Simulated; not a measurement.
# WO3: pressure against volume, fitted and tested on a withheld row

System: WO3, 1 W and 3 O in the cell, space group Pm-3m. From the study “WO3: band edges against volume”.

Method: DFT PBEsol, scalar-relativistic, plane waves, PAW. Settings shared by all rows: cutoff 420 eV, 10×10×10 k-mesh, Gaussian occupations, smearing width 0.02 eV. A parabola through the 4 points from -12.6 to 17.6 GPa with the conduction minimum at Γ gives a gap of 0.58 eV and a slope of 5 meV/GPa at zero pressure. Semilocal functionals usually give gaps that are too small, and light masses that are too light along with them. Spin–orbit coupling is left out, which can shift and split bands of the heavier elements.

Each row is one run; the cell is scaled evenly and the fractional positions agree within 0.0002.

Computed values, one withheld (times on 4 threads of Intel Xeon Platinum 8488C (Sapphire Rapids), shared host):

```csv
volume (Å³/atom),pressure (GPa),time
11.654,?,1.7 s
12.34,32.94,1.2 s
12.888,17.57,1.4 s
13.3,8.07,1.4 s
14.122,-6.84,1.8 s
14.533,-12.63,1.6 s
```

Q: What pressure should the row at volume = 11.654 Å³/atom hold? Fit a suitable law to the other rows.

**Law.** The bulk modulus is B = −dP/d ln V, and it changes with volume, so the pressure is fitted as a parabola in u = ln(V/13.3). In symbols, P = c0 + c1 u + c2 u², with pressure in GPa.

**Fit.** Least squares on 5 rows gives c0 = 8.0541, c1 = -286.267 and c2 = 605.333.

```csv
volume (Å³/atom),u,computed,fit,computed − fit
12.34,-0.074918,32.94,32.898,0.042
12.888,-0.031467,17.57,17.662,-0.092
13.3,0,8.07,8.054,0.016
14.122,0.05997,-6.84,-6.936,0.096
14.533,0.088658,-12.63,-12.568,-0.062
```

At V = 13.3, where u = 0, the slope gives B = −dP/d ln V = 286 GPa. The fit crosses zero pressure at u = 0.03, V = 13.71 Å³/atom.

**Prediction.** At volume = 11.654 Å³/atom, u = -0.13211, so the law predicts 56.440 GPa. The computed value is 57.61 GPa, 1.170 above the prediction (2.1 % of it). The row lies beyond the fitted rows, so this is an extrapolation. The miss is 17 times the rms residual of the fit, 0.069.

So the prediction fails: the law follows the fitted rows but not this one.

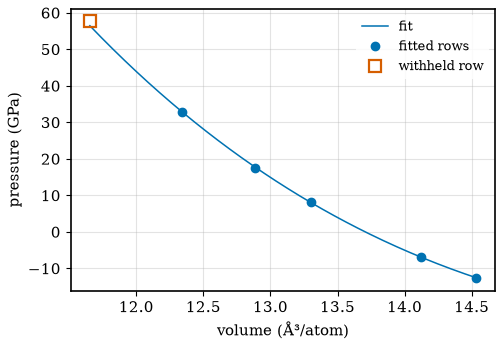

The rows, the fitted law and the withheld row.

[Launcher and loader lines and one remark on files are left out of these logs.]

[Logs are printed without paths, hosts, clocks, repeated set-up lines and the standing remarks that a program may print on its own settings, such as how far it seeks lower states.]

[Hosts, paths, dates, database ids (printed as entryN), source tags and the programs' standing remarks are cut or masked in the printed files.]
